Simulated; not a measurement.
# Phonons of AlP

AlP (space group F4̄3m, No. 216), a = 5.506 Å. Frequencies computed with PBE in Quantum ESPRESSO and phonopy by finite displacements in a 3 × 3 × 3 supercell (a plane-wave cutoff of 544 eV and 6 × 6 × 6 k-points for the unit cell), at the computed lattice constants. Acoustic and optical branches have colours of their own. The density of states is smoothed a little.

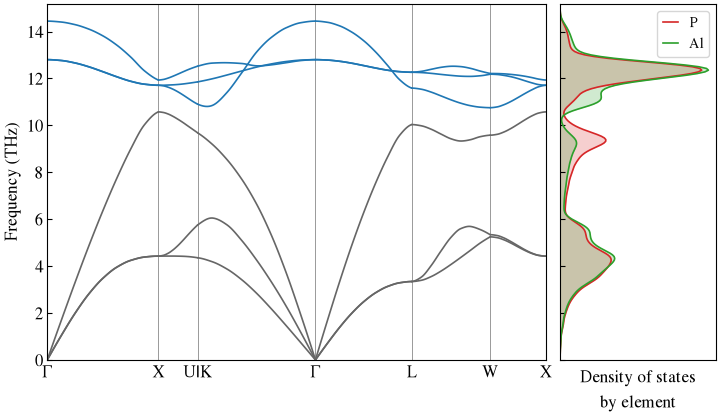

The top of the dispersion is 14.44 THz, reached at Γ. Half of the modes lie below 10.46 THz, and the density of states is highest near 12.35 THz. Along Γ–X, for example, the two lowest branches coincide: they are the transverse acoustic pair, which reaches 4.42 THz at X. At 300 K the thermal energy kT corresponds to 6.25 THz; the harmonic heat capacity then reaches 83 % of the classical 3R per mole of atoms. The zero-point energy comes to 55 meV per atom. The LO–TO splitting is included. It puts the highest mode at Γ, approached from X, at 14.44 THz; without it all modes there would lie at 12.80 THz or below.

Measured cost of this study's runs, whether or not they are used above (PBE, AlP, cutoff 40 Ry), on shared hosts:

| program | run | atoms | k-mesh | supercell | hardware | wall time |
| --- | --- | --- | --- | --- | --- | --- |
| Quantum ESPRESSO's pw.x | SCF | 2 | 6×6×6 | – | 8 MPI ranks of Intel Xeon 6975P-C (Granite Rapids) | 2.1 s |
| Quantum ESPRESSO's pw.x | cell relaxation | 2 | 8×8×8 | – | 8 MPI ranks of Intel Xeon 6975P-C (Granite Rapids) | 6 s |
| Quantum ESPRESSO's pw.x | SCF | 2 | 8×8×8 | – | 8 MPI ranks of Intel Xeon 6975P-C (Granite Rapids) | 2.7 s |
| Quantum ESPRESSO's ph.x | phonons by linear response | 2 | 8×8×8 | – | 8 MPI ranks of Intel Xeon 6975P-C (Granite Rapids) | 16 s |
| Quantum ESPRESSO's pw.x | SCF | 54 in the unit cell | 2×2×2 | 3×3×3 | 4 MPI ranks of Intel Xeon 6975P-C (Granite Rapids) | 6.4 min |

Each time is that of one step. Some steps read the files of earlier runs, which need not all be listed here.

[This study's Quantum ESPRESSO runs used version 7.5.]
